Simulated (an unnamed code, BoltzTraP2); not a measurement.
**Carriers in CuCl**

How do electrons and holes move in CuCl? Find the band edges, their curvature and the transport coefficients against doping.

Method: DFT PBEsol, scalar-relativistic, plane waves, PAW, in the unnamed code.

## (1) Starting point

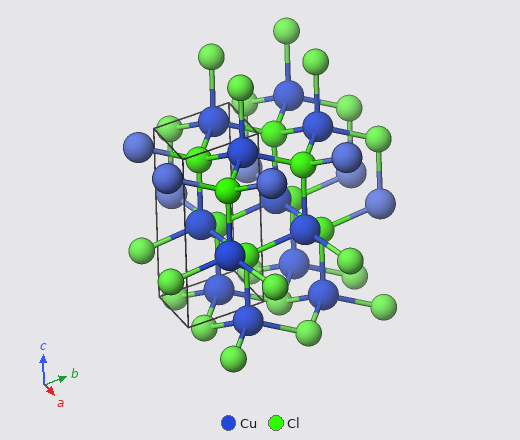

The cell as given, slightly off an axis (copper blue, chlorine green). 2×2×1 cells are drawn. Some periodic images of atoms are drawn too.

## (2) A first look on a coarse mesh

A cheap first run: it tells metal from semiconductor and sets the mesh and the occupations of what follows.

Contents of input.yaml:

```yaml
crystal:
  lattice:
    - [3.91, 0.0, 0.0]
    - [-1.955, 3.386159, 0.0]
    - [0.0, 0.0, 6.42]
  atoms:
    - { symbol: Cu, position: [0.333333, 0.666667, 0.0] }
    - { symbol: Cu, position: [0.666667, 0.333333, 0.5] }
    - { symbol: Cl, position: [0.333333, 0.666667, 0.385] }
    - { symbol: Cl, position: [0.666667, 0.333333, 0.885] }
kpoints:
  mp_grid: { grid: [6, 6, 4] }
hamiltonian:
  xc: pbesol
scf:
  occupations: { method: gaussian, width: 0.1 }
output:
  forces: true
  stress: true
  eigenvalues: true
```

Command:

```
$ dft run input.yaml --threads 2 --pin off --max-ram 5120MiB --backend cpu --events-out ev --progress --plain --runs-dir out
```

Numbers of over 12 decimals in the logs are rounded to 6 here.

The program printed:

```text
Warning: the atoms were moved onto the symmetric positions of the space group found under crystal.symmetry.tolerance 1.0e-5 (fractional; no operation is sought that the atoms, as they stand in a round, miss by more than twice it, and no atom is moved by as much as it), and the run uses the moved positions. Before a round's move an operation carried an atom to 3.91e-6 Å from where it should land, the largest such dist [...]
Engine: dft, x86_64-unknown-linux-gnu
Pseudopotentials: kind: paw
Pseudopotential: Cu, paw, valence charge 19, recommended cutoff 420 eV (normal), Cu.paw
Pseudopotential: Cl, paw, valence charge 7, recommended cutoff 420 eV (normal), Cl.paw
Functional definition: PBEsol
  exchange = pbesol_x
  correlation = pbesol_c
Crystal: 4 atoms, lattice volume = 85.000 Å³
Basis set: ecut = 420 eV, 1689 PW (Γ), exchange–correlation on 54×54×90 points (8 copies of the dense FFT grid, shifted against one another)
Bands: 32, of which v1, the nominal top of the filled ones, is band 26 counted from 1 (25 counted from 0)
Symmetry: 12 space group operations
Space group: P63mc (ITA 186), of the structure as read, at distance tolerance 4.4e-5 Å
k-points: 21 of 144 (time reversal used)
Non-local potential: Cu, projectors of the file, l = 0: 3, l = 1: 2, l = 2: 3, l = 3: 1
Non-local potential: Cl, projectors of the file, l = 0: 2, l = 1: 2, l = 2: 2
PAW form: soft (Blöchl's): semilocal exchange-correlation on the pseudo side does not see the compensation charge
PAW frozen core: Cu, regenerated for the run's functional, and the local potential with it (the file was generated under x = pbe(κ = 0.804, μ = 0.219515), c = pbe(β = 0.066725))
PAW frozen core: Cl, regenerated for the run's functional, and the local potential with it (the file was generated under x = pbe(κ = 0.804, μ = 0.219515), c = pbe(β = 0.066725))
PAW one-centre angular grid: Cu, 590 points (default); XC on 64 Gauss nodes
PAW one-centre angular grid: Cl, 110 points (default); XC on 64 Gauss nodes
Initial density: superposition of atomic densities (neutral atoms: chi_scale 0, normalization atom), corrected by the library's trained network
Initial wavefunctions: pseudopotential atomic-orbital guess
Functional: x = pbesol(κ = 0.804, μ = 0.123457), c = pbesol(β = 0.046)
SCF iter   1: F=—  HF=-15300.400572 eV  |F-HF|=—  |Δ(HF+E_count)|=         —  Δρ=9.62e-3  dr2=5.34e-2  ethr=1.77e-3  ⟨swp⟩=5.8  Hψ=2785  notcnv=0
preconditioner: auto → Resta (q_TF=auto, 2.514 Å⁻¹)  ε∞=8.0  [insulator: Δε(μ)=0.231 eV  Ē_g=9.150 eV  σ=0.100 eV  W_gap=0.89  n_scr=22 (ndim 8)  ℏωp=24.2 eV  f_vac=0.165  D(μ)=0.06/eV (n_scr^D=0)  ε∞_Penn≈8.0]
SCF iter   2: F=—  HF=-15300.392598 eV  |F-HF|=—  |Δ(HF+E_count)|=   7.97e-3  Δρ=5.78e-3  dr2=2.00e-2  ethr=1.03e-4  ⟨swp⟩=2.9  Hψ=1435  notcnv=0  defer=40
SCF iter   3: F=—  HF=-15300.386387 eV  |F-HF|=—  |Δ(HF+E_count)|=   6.21e-3  Δρ=2.25e-3  dr2=4.32e-3  ethr=3.84e-5  ⟨swp⟩=3.0  Hψ=1193  notcnv=0  defer=19
automatic band count: iteration 3 solves 31 bands in place of 32: the levels show a gap, and the empty bands left out lie too high to hold charge; the band table lists the bands solved (type scf.n_extra_bands for more)
SCF iter   4: F=—  HF=-15300.385416 eV  |F-HF|=—  |Δ(HF+E_count)|=   9.71e-4  Δρ=5.30e-4  dr2=3.18e-4  ethr=8.30e-6  ⟨swp⟩=3.0  Hψ=1129  notcnv=0  defer=19
SCF iter   5: F=—  HF=-15300.385498 eV  |F-HF|=—  |Δ(HF+E_count)|=   8.18e-5  Δρ=1.38e-4  dr2=2.54e-5  ethr=6.11e-7  ⟨swp⟩=2.0  Hψ=943  notcnv=0  defer=19
SCF iter   6: F=—  HF=-15300.385506 eV  |F-HF|=—  |Δ(HF+E_count)|=   8.04e-6  Δρ=3.96e-5  dr2=1.49e-6  ethr=4.88e-8  ⟨swp⟩=2.0  Hψ=1009  notcnv=0  defer=19
SCF iter   7: F=—  HF=-15300.385508 eV  |F-HF|=—  |Δ(HF+E_count)|=   2.00e-6  Δρ=3.03e-5  dr2=7.31e-7  ethr=2.86e-9  ⟨swp⟩=2.0  Hψ=969  notcnv=0  defer=19
SCF iter   8: F=-15300.385509 eV  HF=-15300.385509 eV  |F-HF|=3.46e-8  |Δ(HF+E_count)|=   5.80e-7  Δρ=5.61e-6  dr2=2.10e-8  ethr=1.92e-10  ⟨swp⟩=6.5  Hψ=2916  notcnv=0
the search or the solves at the SCF's close seem to have found levels that the self-consistency loop had missed (the run counts 1). By its estimate they hold under 1e-12 electrons; where the run keeps them, the occupations were computed again with them
SCF 1 converged in 8 iterations: F = -15300.385509 eV  dr2 = 2.10e-8
  greatest PAW one-centre occupation: 1.000 electrons in one spin orbital (limit 2), on the Cu atom at site 1 (counted from 0), in its partial waves of l = 0
SCF converged after 8 iterations
Free energy (F): -15300.385509 eV
Harris-Foulkes:  -15300.385509 eV  (|F-HF|=3.46e-8)
Internal energy: -15300.385439 eV  (E = F + TS)
E sigma→0 (E₀):  -15300.385474 eV
Entropy (-TS):   -0.000070 eV (-0.017 meV/atom)
Fermi energy:    6.548641 eV
--- Per-component energies (eV) ---
  E_band       = -1077.899553
  E_kinetic    = 920.424628
  E_local      = -11972.230500  (includes V_loc(G=0)·N_el)
  E_nonlocal   = 880.153777
  E_hartree    = 5256.683508
  E_xc         = -382.083046
  E_vxc        = -463.155501  (∫ρ·V_xc dr)
  E_paw        = -4570.348410  (= ΣΔE_a)
  E_vpaw       = -956.448766  (= ΣTr[D̂ρ^β])
  E_aug_tail   = 0.000757  (compensation charges beyond the density's cutoff)
  E_ewald      = -5433.555422
  E_core_change = 0.569269  (= ΣΔE_core)
  E_smearing   = -0.000070  (= −TS)
  E_closure    = -0.000000  (closes the sum)
  Σ components = -15300.385509   (vs F -15300.385509, Δ=0.00e0)
--- Forces (eV/Å), atoms counted from 1 ---
  atom   1  Cu    -0.00000000     0.00000000     0.02549927
  atom   2  Cu     0.00000000    -0.00000000     0.02549927
  atom   3  Cl     0.00000000    -0.00000000    -0.02548611
  atom   4  Cl     0.00000000     0.00000000    -0.02548611
  max |Σ_I F_I| component: 2.63e-5 eV/Å
--- Stress (GPa, compression-positive) ---
       -5.849844       0.000000       0.000000
        0.000000      -5.849844      -0.000000
       -0.000000      -0.000000      -6.021704
  P = ⅓ Tr σ = -5.9071 GPa (-59.071 kbar)
--- Band table (eV; the first three rows and the last of 21) ---
  k-point 0: bands = [... 22 lower, 5.9442, 6.1449, 6.3709, 6.3709, 6.7061, 8.8039, 12.7438, 12.8958, ... 1 higher]
  k-point 1: bands = [... 22 lower, 5.9984, 5.9984, 6.3018, 6.3018, 7.3489, 8.7473, 12.3196, 12.5299, ... 1 higher]
  k-point 2: bands = [... 22 lower, 6.1430, 6.1430, 6.1430, 6.1430, 8.3044, 8.3044, 11.9650, 11.9650, ... 1 higher]
  k-point 20: bands = [... 22 lower, 5.3092, 5.3092, 5.6182, 5.6182, 10.4809, 10.4809, 11.9545, 11.9545, ... 1 higher]
```

The job ended after 1.7 s (2 threads of Intel Xeon 6975P-C (Granite Rapids), shared host; peak memory 0.41 GiB).

In the SCF lines HF is the Harris–Foulkes energy and dr2 the Hartree energy of the density residual, in eV; the loop may stop once dr2 is under the threshold and the program's other checks hold. Hψ counts applications of the Hamiltonian.

Numbers from this step:

| Item | Value |
| --- | --- |
| free energy | -15300.3855 eV |
| pressure | -5.907 GPa |
| energy per atom | -3825.0964 eV |
| volume per atom | 21.25 Å³ |
| VBM k | 0, 0, 0 |
| CBM k | 0, 0, 0 |
| gap on the ground-state mesh | 0.3352 eV |
| direct gap on the ground-state mesh | 0.3352 eV |

The cell starts stretched (-5.9 GPa), and the mesh shows a gap of 0.34 eV.

## (3) Relaxing the structure

Gaps and masses hang on the geometry, which is therefore relaxed at this level first.

input.yaml, the sections that differ from step 2:

```yaml
kpoints:
  mp_grid: { grid: [12, 12, 6] }
scf:
  occupations: { method: gaussian, width: 0.02 }
output:
  forces: true
  stress: true
  eigenvalues: true
  write_density: true
  write_potential: true
  elf: true
  volumetric_format: npy
relax:
  adjacent_minimum: "off"
  f_tol: 0.005
  max_steps: 80
  cell: { stress_tol: 0.05 }
# crystal, hamiltonian: as in step 2
```

The program printed:

```text
[...]
Crystal: 4 atoms, lattice volume = 85.000 Å³
Basis set: ecut = 420 eV, 1689 PW (Γ), exchange–correlation on 54×54×90 points (8 copies of the dense FFT grid, shifted against one another)
Bands: 32, of which v1, the nominal top of the filled ones, is band 26 counted from 1 (25 counted from 0)
Symmetry: 12 space group operations
[...]
k-points: 76 of 864 (time reversal used)
[...]
SCF iter   1: F=—  HF=-15300.401548 eV  |F-HF|=—  |Δ(HF+E_count)|=         —  Δρ=9.57e-3  dr2=5.33e-2  ethr=1.77e-3  ⟨swp⟩=6.5  Hψ=10416  notcnv=0
[...]
SCF iter   8: F=-15300.386753 eV  HF=-15300.386753 eV  |F-HF|=1.77e-8  |Δ(HF+E_count)|=   3.82e-7  Δρ=7.66e-6  dr2=3.17e-8  ethr=1.92e-10  ⟨swp⟩=9.9  Hψ=17554  notcnv=0
SCF 1 converged in 8 iterations: F = -15300.386753 eV  dr2 = 3.17e-8
[...]
relax step   1: F+E_penalty+E_count = -15300.38675294 eV  Δ(F+E_penalty+E_count) = +0.000e0 eV  max|allowed force component| = 2.522e-2 eV/Å  Δτ_max = 0.0000 Å  P = -5.909 GPa  Ω = 85.000 Å³  (8 SCF iters, dr2 threshold 1.00e-7 eV, accepted)
Crystal: 4 atoms, lattice volume = 79.992 Å³
Basis set: ecut = 420 eV, 1545 PW (Γ), exchange–correlation on 54×54×90 points (8 copies of the dense FFT grid, shifted against one another)
[...]
iter 1 solved again at ethr=9.38e-6 eV; its pass at ethr=3.10e-3 eV (dr2=4.88e-3 eV) is discarded
[...]
SCF iter   6: F=-15300.544016 eV  HF=-15300.544015 eV  |F-HF|=4.76e-7  |Δ(HF+E_count)|=   4.96e-6  Δρ=2.06e-5  dr2=2.83e-7  ethr=7.69e-10  ⟨swp⟩=7.5  Hψ=17127  notcnv=0
SCF 2 converged in 6 iterations: F = -15300.544016 eV  dr2 = 2.83e-7
relax step   2: F+E_penalty+E_count = -15300.54401580 eV  Δ(F+E_penalty+E_count) = -1.573e-1 eV  max|allowed force component| = 6.891e-2 eV/Å  Δτ_max = 0.0017 Å  P = -3.848 GPa  Ω = 79.992 Å³  energy of the carried Pulay correction = +1.468e-3 eV  (6 SCF iters, dr2 threshold 4.00e-7 eV, accepted)
Crystal: 4 atoms, lattice volume = 71.769 Å³
Basis set: ecut = 420 eV, 1387 PW (Γ), exchange–correlation on 54×54×90 points (8 copies of the dense FFT grid, shifted against one another)
[...]
SCF iter   7: F=-15300.610903 eV  HF=-15300.610903 eV  |F-HF|=2.14e-7  |Δ(HF+E_count)|=   2.79e-6  Δρ=1.73e-5  dr2=1.59e-7  ethr=7.69e-10  ⟨swp⟩=10.3  Hψ=18572  notcnv=0
SCF 3 converged in 7 iterations: F = -15300.610903 eV  dr2 = 1.59e-7
  Residual-converged pass: ⟨swp⟩=1.0  Hψ=2736  notcnv=0  max |occ|·‖R‖ = 7.1e-9 eV (tolerance 1.0e-8 eV)  dr2=1.59e-7  dr2_onsite=7.52e-8  max |Δocc| = 2.0e-128
relax step   3: F+E_penalty+E_count = -15300.61090326 eV  Δ(F+E_penalty+E_count) = -6.689e-2 eV  max|allowed force component| = 2.090e-2 eV/Å  Δτ_max = 0.0151 Å  P = +2.164 GPa  Ω = 71.769 Å³  energy of the carried Pulay correction = +4.084e-3 eV  (7 SCF iters, dr2 threshold 4.00e-7 eV, accepted)
[...]
relax step   4: F+E_penalty+E_count = -15300.63222754 eV  Δ(F+E_penalty+E_count) = -2.132e-2 eV  max|allowed force component| = 2.739e-3 eV/Å  Δτ_max = 0.0328 Å  P = -0.130 GPa  Ω = 74.156 Å³  energy of the carried Pulay correction = +3.296e-3 eV  (7 SCF iters, dr2 threshold 4.00e-7 eV, accepted)
[...]
relax step   5: F+E_penalty+E_count = -15300.63259881 eV  Δ(F+E_penalty+E_count) = -3.713e-4 eV  max|allowed force component| = 2.302e-3 eV/Å  Δτ_max = 0.0046 Å  P = -0.017 GPa  Ω = 73.995 Å³  energy of the carried Pulay correction = +3.349e-3 eV  (5 SCF iters, dr2 threshold 1.22e-7 eV, accepted)
Basis set: ecut = 420 eV, 1425 PW (Γ), exchange–correlation on 50×50×90 points (8 copies of the dense FFT grid, shifted against one another)
[...]
SCF iter   8: F=-15300.628642 eV  HF=-15300.628642 eV  |F-HF|=9.09e-12  |Δ(HF+E_count)|=  7.28e-11  Δρ=6.69e-8  dr2=5.22e-12  ethr=1.00e-12  ⟨swp⟩=5.2  Hψ=9911  notcnv=0
SCF 6 converged in 8 iterations: F = -15300.628642 eV  dr2 = 5.22e-12
relax step   6: F+E_penalty+E_count = -15300.62864189 eV  Δ(F+E_penalty+E_count) = +3.957e-3 eV  max|allowed force component| = 2.429e-3 eV/Å  Δτ_max = 0.0000 Å  P = -0.010 GPa  Ω = 73.995 Å³  stress off target by 1.66e-2 GPa  SCF on the basis re-selected at this cell (its energy is not comparable with the rows above)  (8 SCF iters)
basis re-selected at this cell: Δ(F+E_penalty+E_count) = +3.957e-3 eV, ΔP = +0.007 GPa vs the last step (what re-selecting the basis moved, of the pressure what is left beyond the Pulay correction that the steps carried, after the strain that the cell walked since its last selection, with what the two solves' SCF thresholds leave and, on support functions, any second-order correction that the steps lacked; it is no measure of the basis error at this ecutwfc). The dense FFT grid was sized anew with the basis: this SCF ran on 25×25×45 points, the steps before it on 27×27×45, so part of this shift can come from that change (see relax.cell in the input reference). [rest of the remark cut]
SCF converged after 8 iterations
Free energy (F): -15300.628642 eV
[...]
Internal energy: -15300.628642 eV  (E = F + TS)
E sigma→0 (E₀):  -15300.628642 eV
Fermi energy:    8.462281 eV
[...]
--- Forces (eV/Å), atoms counted from 1 ---
  atom   1  Cu    -0.00000000     0.00000000     0.00242913
  atom   2  Cu     0.00000000    -0.00000000     0.00242913
  atom   3  Cl     0.00000000    -0.00000000    -0.00242913
  atom   4  Cl    -0.00000000     0.00000000    -0.00242913
  max |Σ_I F_I| component: 4.65e-9 eV/Å
--- Stress (GPa, compression-positive) ---
       -0.016578       0.000000      -0.000000
        0.000000      -0.016578       0.000000
       -0.000000       0.000000       0.004324
  P = ⅓ Tr σ = -0.0096 GPa (-0.096 kbar)
--- Band table (eV; the first three rows and the last of 76) ---
  k-point 0: bands = [... 22 lower, 7.4747, 8.0983, 8.1646, 8.1646, 8.7595, 11.0410, 14.7277, 14.8115, ... 2 higher]
  k-point 1: bands = [... 22 lower, 7.5122, 7.8487, 8.1116, 8.1116, 9.1715, 11.0173, 14.5101, 14.8332, ... 2 higher]
  k-point 2: bands = [... 22 lower, 7.6228, 7.6228, 7.9711, 7.9711, 9.8909, 10.8974, 14.1270, 14.3740, ... 2 higher]
  k-point 75: bands = [... 22 lower, 6.8269, 6.8269, 7.2240, 7.2240, 12.6107, 12.6107, 13.6750, 13.6750, ... 2 higher]
--- Relaxed structure (5 steps of the walk, 5 accepted, 1 SCFs on fresh bases) ---
  F+E_penalty+E_count = -15300.62864189 eV   max|allowed force component| = 2.429e-3 eV/Å   (the final SCF, on the basis selected at the relaxed cell)
  cell:  # Å, volume = 73.9947 Å³
    - [3.718603, 0.0, 0]
    - [-1.859301, 3.220404, 0]
    - [0, 0.0, 6.178892]
  atoms:
    - { symbol: Cu, position: [0.333333, 0.666667, 0.00844857] }
    - { symbol: Cu, position: [0.666667, 0.333333, 0.508449] }
    - { symbol: Cl, position: [0.333333, 0.666667, 0.376551] }
    - { symbol: Cl, position: [0.666667, 0.333333, 0.876551] }
```

Run time: 29 s. Hardware: 2 threads; peak memory 0.52 GiB; 57 s of CPU time.

The steps of the relaxation:

```csv
step,energy less that of the first step (eV),largest force component (eV/Å),pressure (GPa),volume (Å³)
1,0.0000,0.0252,-5.91,85.00
2,-0.1573,0.0689,-3.85,79.99
3,-0.2242,0.0209,2.16,71.77
4,-0.2455,0.0027,-0.13,74.16
5,-0.2458,0.0023,-0.02,73.99
6*,-0.2419,0.0024,-0.01,73.99
```

Relaxation steps marked * repeat the geometry before them on a plane-wave basis chosen anew for their cell, so energy and pressure can jump there.

Forces are held to the 12 operations that the run works with; a distortion that breaks them can't arise in this run.

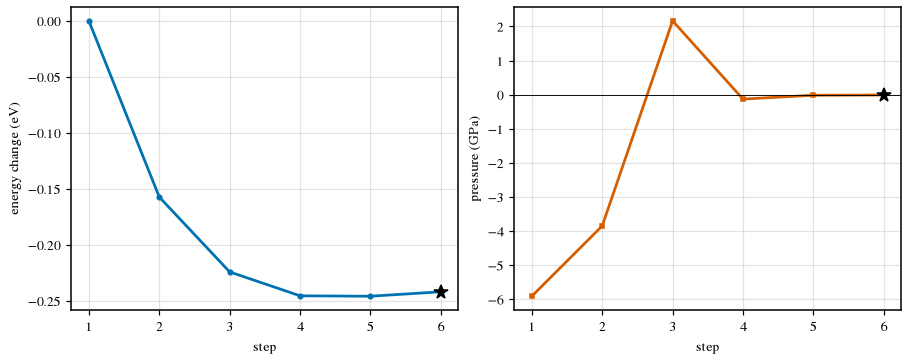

Energy and pressure along the relaxation. Stars mark steps on a basis chosen anew.

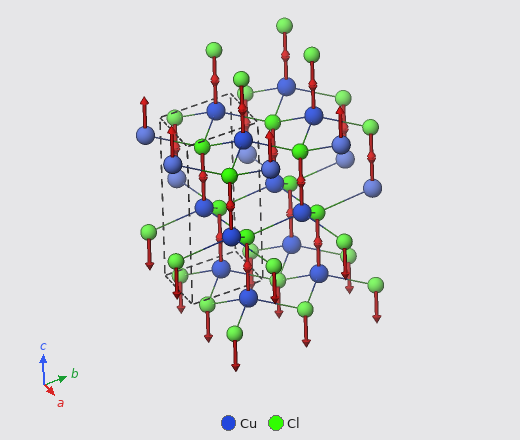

Displacements in the relaxation, exaggerated, measured against the changing cell; the longest in the cell stands for 0.05 Å. 2×2×1 cells are drawn. Some periodic images of atoms are drawn too.

```csv
"conventional cell, symmetrised",before,after,change
a (Å),3.910,3.719,-4.9 %
b (Å),3.910,3.719,-4.9 %
c (Å),6.420,6.179,-3.8 %
volume (Å³/atom),21.25,18.50,-12.9 %
```

The atoms that moved most (Å, as changes of fractional coordinates times the final cell):

```
atom     dx     dy      dz  length
 Cl4  0.000  0.000  -0.052   0.052
 Cu1  0.000  0.000   0.052   0.052
 Cu2  0.000  0.000   0.052   0.052
 Cl3  0.000  0.000  -0.052   0.052
```

Final coordinates:

```xyz
4
Lattice="3.7186 0.0000 0.0000 -1.8593 3.2204 0.0000 0.0000 0.0000 6.1789" Properties=species:S:1:pos:R:3 pbc="T T T"
Cu    0.0000    2.1469    0.0522
Cu    1.8593    1.0735    3.1416
Cl    0.0000    2.1469    2.3267
Cl    1.8593    1.0735    5.4161
```

This step gave:

- free energy: -15300.6286 eV
- pressure: -0.009611 GPa
- energy per atom: -3825.1572 eV
- volume per atom: 18.50 Å³
- gap on the ground-state mesh: 0.5949 eV
- direct gap on the ground-state mesh: 0.5949 eV

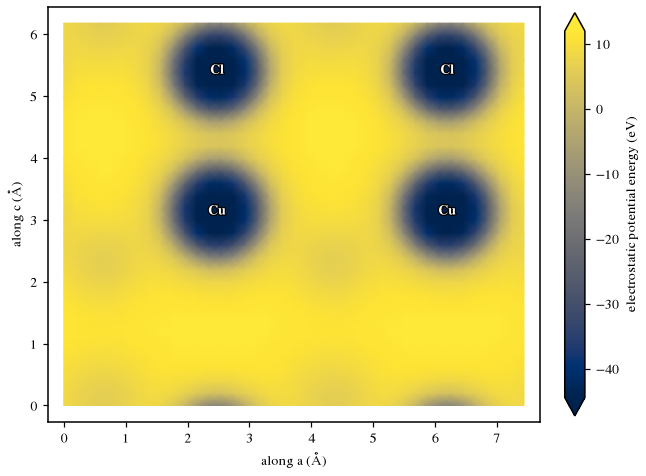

Electrostatic potential energy in the ac plane at fractional y = 0.333, with atoms of Cu and Cl within 0.2 Å of it. With pseudopotentials it is smooth inside the atoms' cores, unlike the true potential.

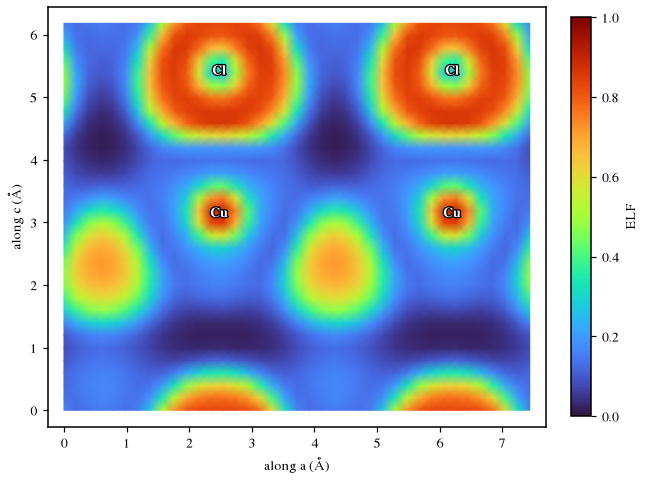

ELF in the ac plane at fractional y = 0.333, with atoms of Cu and Cl within 0.2 Å of it. It is the smooth field of the valence electrons, not physical close to the nuclei.

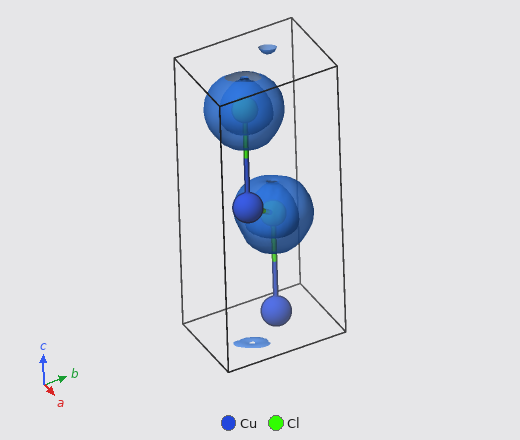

Surface of ELF = 0.83.

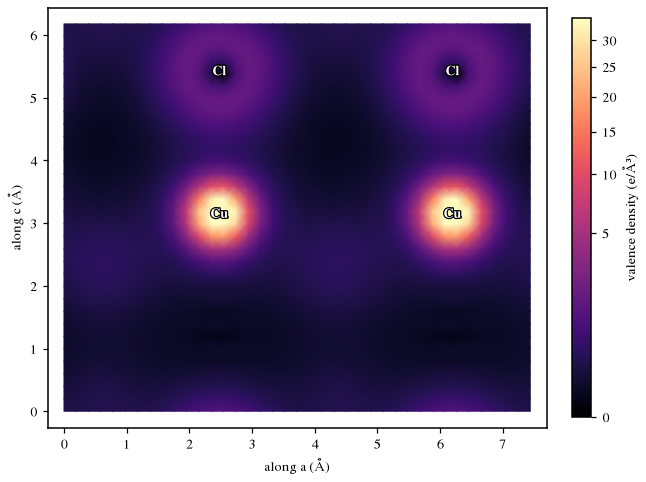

Valence density in the ac plane at fractional y = 0.333, with atoms of Cu and Cl within 0.2 Å of it. It is the smooth field of the valence electrons, not physical close to the nuclei. The colour scale is stretched toward low values.

(Part 1 of 3 ends here.)

[Launcher and loader lines and one remark on files are left out of these logs.]

[Logs are printed without paths, hosts, clocks, repeated set-up lines and the standing remarks that a program may print on its own settings, such as how far it seeks lower states.]

[Hosts, paths, dates, database ids (printed as entryN), source tags and the programs' standing remarks are cut or masked in the printed files.]
